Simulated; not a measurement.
# Run report: MgO, single-point calculation

- system: MgO (2 atoms in the cell)
- method: DFT PBEsol, scalar-relativistic, plane waves, PAW, no spin polarisation

The structure derives from an entry of the Crystallography Open Database. It belongs to a series of runs on one base structure; here: atom 2 (O) moved by (-0.200, -0.100) A along x and y. Figures and captions count atoms from 1; the log counts them from 0 in places.

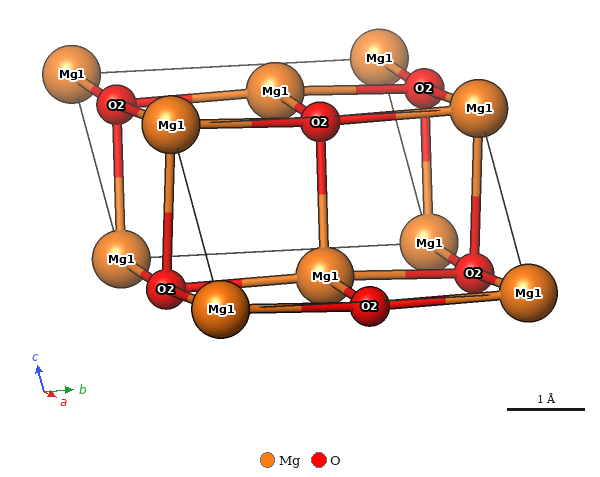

**Figure 1.** The structure (ball-and-stick view of the cell 2 times as large as that of the calculation, set on its symmetry axes, seen slightly off an axis; atoms are numbered from 1 in the order of the input). An atom can appear more than once, as a periodic image.

Input
```yaml
crystal:
  lattice:
    - [0.0, 2.1071057205, 2.1071057205]
    - [2.1071057205, 0.0, 2.1071057205]
    - [2.1071057205, 2.1071057205, 0.0]
  atoms:
    - { symbol: Mg, position: [0.0, 0.0, 0.0] }
    - { symbol: O, position: [0.5237292318, 0.4762707682, 0.4288123047] }
basis:
  ecutwfc: 420
kpoints:
  mp_grid: { grid: [10, 10, 10] }
hamiltonian:
  xc: pbesol
scf:
  occupations: { method: gaussian, width: 0.05 }
output:
  forces: true
  stress: true
  eigenvalues: true
  write_density: true
  write_potential: true
  elf: true
  volumetric_format: npy
```

Command:
```bash
dft run input.yaml --threads 2 --pin off --max-ram 5120MiB --backend cpu --events-out ev --progress --plain --runs-dir out
```

What the program printed
```
Engine: dft, x86_64-unknown-linux-gnu
Pseudopotentials: kind: paw
Pseudopotential: Mg, paw, valence charge 10, recommended cutoff 420 eV (normal), Mg.paw
Pseudopotential: O, paw, valence charge 6, recommended cutoff 420 eV (normal), O.paw
Functional definition: PBEsol
  exchange = pbesol_x
  correlation = pbesol_c
Crystal: 2 atoms, lattice volume = 18.711 Å³
Basis set: ecut = 420 eV, 339 PW (Γ), exchange–correlation on 40×40×40 points (8 copies of the dense FFT grid, shifted against one another)
Bands: 12, of which v1, the nominal top of the filled ones, is band 8 counted from 1 (7 counted from 0)
Symmetry: 2 space group operations
Space group: Cm (ITA 8), of the structure as read, at distance tolerance 2.7e-5 Å
k-points: 282 of 1000 (time reversal used)
Non-local potential: Mg, projectors of the file, l = 0: 3, l = 1: 2, l = 2: 1
Non-local potential: O, projectors of the file, l = 0: 2, l = 1: 2, l = 2: 1
PAW form: soft (Blöchl's): semilocal exchange-correlation on the pseudo side does not see the compensation charge
PAW frozen core: Mg, regenerated for the run's functional, and the local potential with it (the file was generated under x = pbe(κ = 0.804, μ = 0.2195149727645171), c = pbe(β = 0.06672455060314922))
PAW frozen core: O, regenerated for the run's functional, and the local potential with it (the file was generated under x = pbe(κ = 0.804, μ = 0.2195149727645171), c = pbe(β = 0.06672455060314922))
PAW one-centre angular grid: Mg, 110 points (default); XC on 64 Gauss nodes
PAW one-centre angular grid: O, 110 points (default); XC on 64 Gauss nodes
Initial density: superposition of atomic densities (neutral atoms: chi_scale 0, normalization atom), corrected by the library's trained network
Initial wavefunctions: pseudopotential atomic-orbital guess
Functional: x = pbesol(κ = 0.804, μ = 0.12345679012345678), c = pbesol(β = 0.046)
SCF iter   1: F=—  HF=-2475.736121 eV  |F-HF|=—  |Δ(HF+E_count)|=         —  Δρ=1.50e-2  dr2=3.35e-2  ethr=1.77e-3  ⟨swp⟩=5.5  Hψ=19732  notcnv=0
preconditioner: auto → none  [insulator: Δε(μ)=4.469 eV  Ē_g=18.251 eV  σ=0.050 eV  W_gap=1.00  n_scr=8 (ndim 8)  ℏωp=24.3 eV  f_vac=0.000  D(μ)=0.00/eV (n_scr^D=0)  ε∞_Penn≈2.8]
SCF iter   2: F=—  HF=-2475.727070 eV  |F-HF|=—  |Δ(HF+E_count)|=   9.05e-3  Δρ=4.16e-3  dr2=3.18e-3  ethr=2.09e-4  ⟨swp⟩=2.0  Hψ=6722  notcnv=0
SCF iter   3: F=—  HF=-2475.726260 eV  |F-HF|=—  |Δ(HF+E_count)|=   8.10e-4  Δρ=6.65e-4  dr2=4.57e-5  ethr=1.99e-5  ⟨swp⟩=2.0  Hψ=4439  notcnv=0
SCF iter   4: F=—  HF=-2475.726255 eV  |F-HF|=—  |Δ(HF+E_count)|=   5.52e-6  Δρ=1.09e-4  dr2=8.14e-7  ethr=2.85e-7  ⟨swp⟩=2.6  Hψ=5506  notcnv=0
iter 5 did not close the SCF: its close was put off for the readings that it lacked (scf_convergence_deferred on its scf_iter line)
SCF iter   5: F=-2475.726254 eV  HF=-2475.726254 eV  |F-HF|=8.26e-8  |Δ(HF+E_count)|=   8.03e-7  Δρ=3.28e-5  dr2=7.42e-8  ethr=5.09e-9  ⟨swp⟩=2.0  Hψ=4629  notcnv=0
SCF iter   6: F=-2475.726254 eV  HF=-2475.726254 eV  |F-HF|=3.93e-10  |Δ(HF+E_count)|=   3.83e-8  Δρ=3.70e-6  dr2=1.33e-9  ethr=4.64e-10  ⟨swp⟩=5.4  Hψ=18919  notcnv=0
SCF 1 converged in 6 iterations: F = -2475.726254 eV  dr2 = 1.33e-9
  greatest PAW one-centre occupation: 1.000 electrons in one spin orbital (limit 2), on the Mg atom at site 0 (counted from 0), in its partial waves of l = 0
SCF converged after 6 iterations
Free energy (F): -2475.726254 eV
Harris-Foulkes:  -2475.726254 eV  (|F-HF|=3.93e-10)
Internal energy: -2475.726254 eV  (E = F + TS)
E sigma→0 (E₀):  -2475.726254 eV
Fermi energy:    10.251342 eV
--- Per-component energies (eV) ---
  E_band       = -292.225637
  E_kinetic    = 255.457206
  E_local      = -1612.049812  (includes V_loc(G=0)·N_el)
  E_nonlocal   = 143.860429
  E_hartree    = 557.779880
  E_xc         = -104.030733
  E_vxc        = -134.048138  (∫ρ·V_xc dr)
  E_paw        = -433.000782  (= ΣΔE_a)
  E_vpaw       = -61.006919  (= ΣTr[D̂ρ^β])
  E_aug_tail   = 0.002493  (compensation charges beyond the density's cutoff)
  E_ewald      = -1283.839085
  E_core_change = 0.094150  (= ΣΔE_core)
  E_smearing   = -0.000000  (= −TS)
  E_closure    = 0.000000  (closes the sum)
  Σ components = -2475.726254   (vs F -2475.726254, Δ=0.00e0)
--- Forces (eV/Å), atoms counted from 1 ---
  atom   1  Mg    -1.33387200    -0.47763732     0.00000000
  atom   2  O      1.33387467     0.47763931     0.00000000
  max |Σ_I F_I| component: 2.67e-6 eV/Å
--- Stress (GPa, compression-positive) ---
       13.428416      -1.371103       0.000000
       -1.371105       2.261195       0.000000
        0.000000       0.000000      -1.129253
  P = ⅓ Tr σ = 4.8535 GPa (48.535 kbar)
--- Band table (eV; the first three rows and the last of 282) ---
  k-point 0: bands = ["-63.8163", "-30.7381", "-30.7309", "-30.7261", "-9.2133", "7.8796", "7.9482", "7.9519", "12.5508", "23.6700", "23.8555", "23.9229"]
  k-point 1: bands = ["-63.8155", "-30.7455", "-30.7331", "-30.7270", "-9.1035", "7.2801", "7.8232", "7.8930", "13.1860", "22.5014", "23.9036", "24.1106"]
  k-point 2: bands = ["-63.8132", "-30.7675", "-30.7360", "-30.7293", "-8.8020", "5.9618", "7.6587", "7.7309", "14.3925", "20.9066", "24.3372", "24.5188"]
  k-point 281: bands = ["-63.8044", "-30.8071", "-30.7690", "-30.7562", "-7.6541", "3.8821", "6.5657", "6.6257", "17.0860", "17.5907", "20.9593", "26.6418"]
```

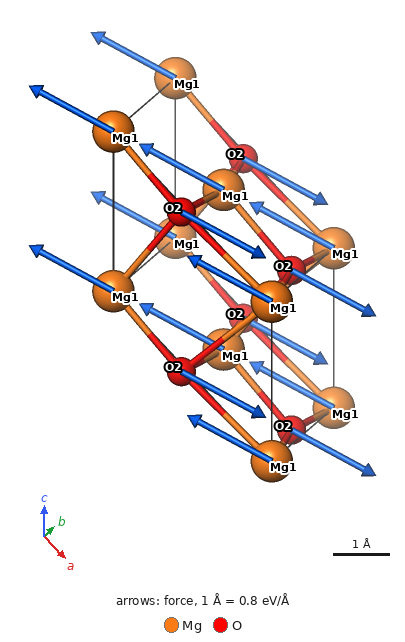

**Figure 2.** Forces on the atoms as blue arrows (ball-and-stick view of the cell 2 times as large as that of the calculation, set on its symmetry axes, seen slightly off an axis; atoms are numbered from 1 in the order of the input). The largest act on O2 (1.42 eV/Å); Mg1 (1.42 eV/Å). The geometry is not a stationary point of this energy.

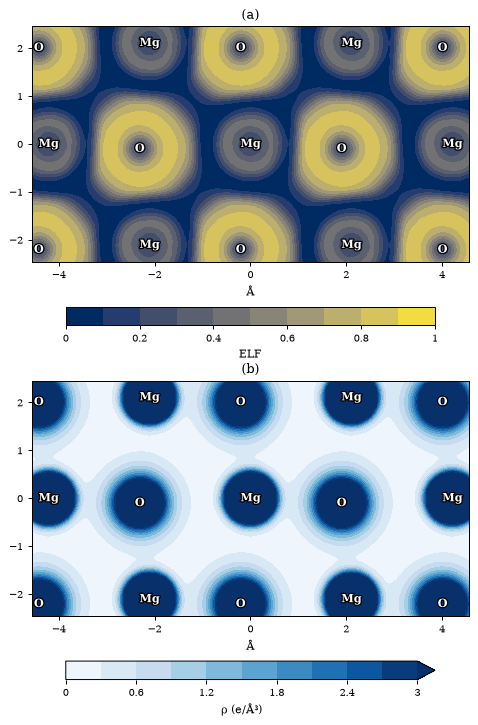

**Figure 3.** (a) ELF; (b) valence charge density (pseudo) on the (010) plane of the conventional cell. Atoms in the plane: Mg and O. Mg–O (1.91 Å): ρ at the midpoint is about 0.51 e/Å³; the ELF is about 0.35 at the midpoint. Mg–O (2.02 Å): ρ at the midpoint is about 0.41 e/Å³; the ELF is about 0.35 at the midpoint. Away from the nuclei the density in this plane falls to 0.1 e/Å³ at its lowest. Core electrons are frozen (PAW), so the fields are smoothed inside the atomic spheres.

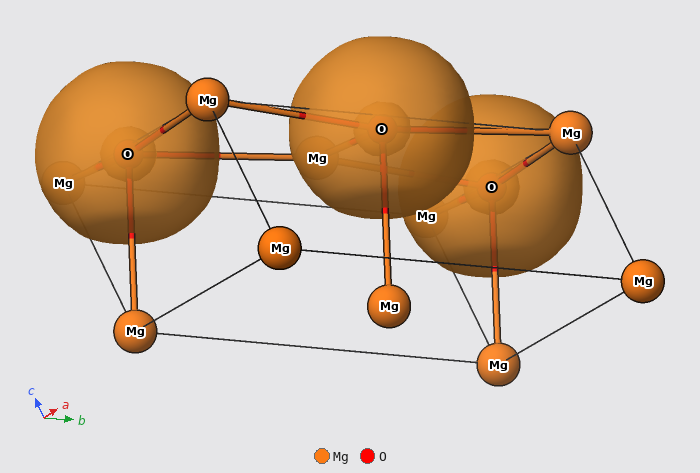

**Figure 4.** Isosurface of the electron localisation function at 0.6 (orange), seen at an oblique angle. Core shells and regions of very low density are left out. Sticks mark near contacts. The outline is the cell set on symmetry axes. Values along the shortest contacts: Mg–O (1.91 Å): the ELF is about 0.35 at the midpoint. Mg–O (2.02 Å): the ELF is about 0.35 at the midpoint.

Results in brief

- outcome: converged
- space group (tolerance 0.01 Å): Cm (8)
- electrons treated: 16
- free energy: −2475.7263 eV
- Fermi energy: 10.251 eV
- gap on the k-point mesh: 4.60 eV
- pressure: 4.85 GPa
- largest force (length of the vector): 1.417 eV/Å
- hardware: 2 threads of Intel Xeon @ 2.50GHz (Skylake/Cascade Lake), 189 GiB of memory available, shared host
- wall time: 9.5 s (CPU time 18 s)
- peak memory: 0.38 GiB
